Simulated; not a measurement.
# TiC: which phonons feel the volume

TiC, cubic, space group Fm3̄m (No. 225), with a = 4.261 Å. Phonons computed with LDA by linear response on a 4 × 4 × 4 mesh of wavevectors (a plane-wave cutoff of 420 eV and 16 × 16 × 16 k-points).

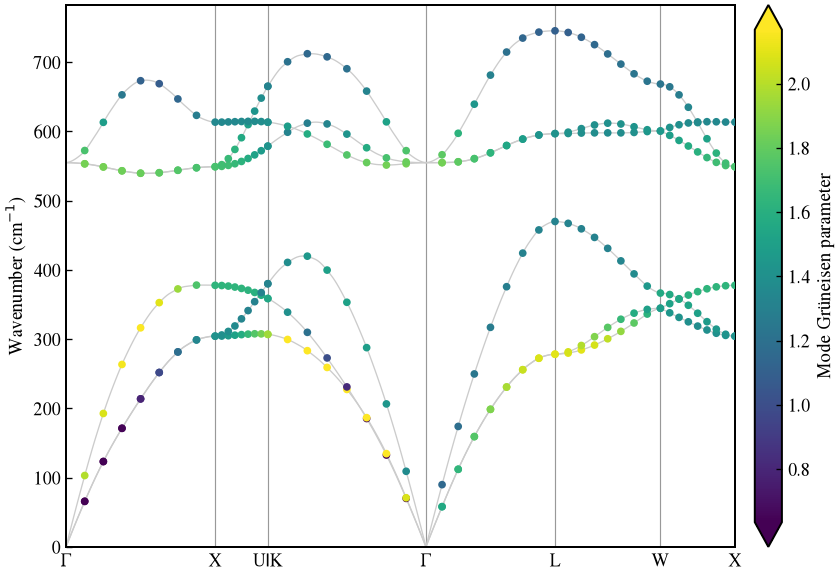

The Grüneisen parameter of a mode, −d ln ω / d ln V, tells how its frequency responds to a change of volume; here it comes from phonons at 98.5 and 101.5 % of the volume. Apart from Γ itself it runs on this path from 0.54 (between Γ and X, about 12 % of the way from Γ, 65.7 cm⁻¹) to 2.43 (between K and Γ, about 37 % of the way from K, 259 cm⁻¹). All the modes shown soften when the crystal expands.

Run time: 1.7 min on 8 threads of Arm Neoverse V2, shared host (DFPT phonons, LDA, TiC, 2 atoms, k-mesh 16×16×16, cutoff 420 eV, q-mesh 4×4×4).
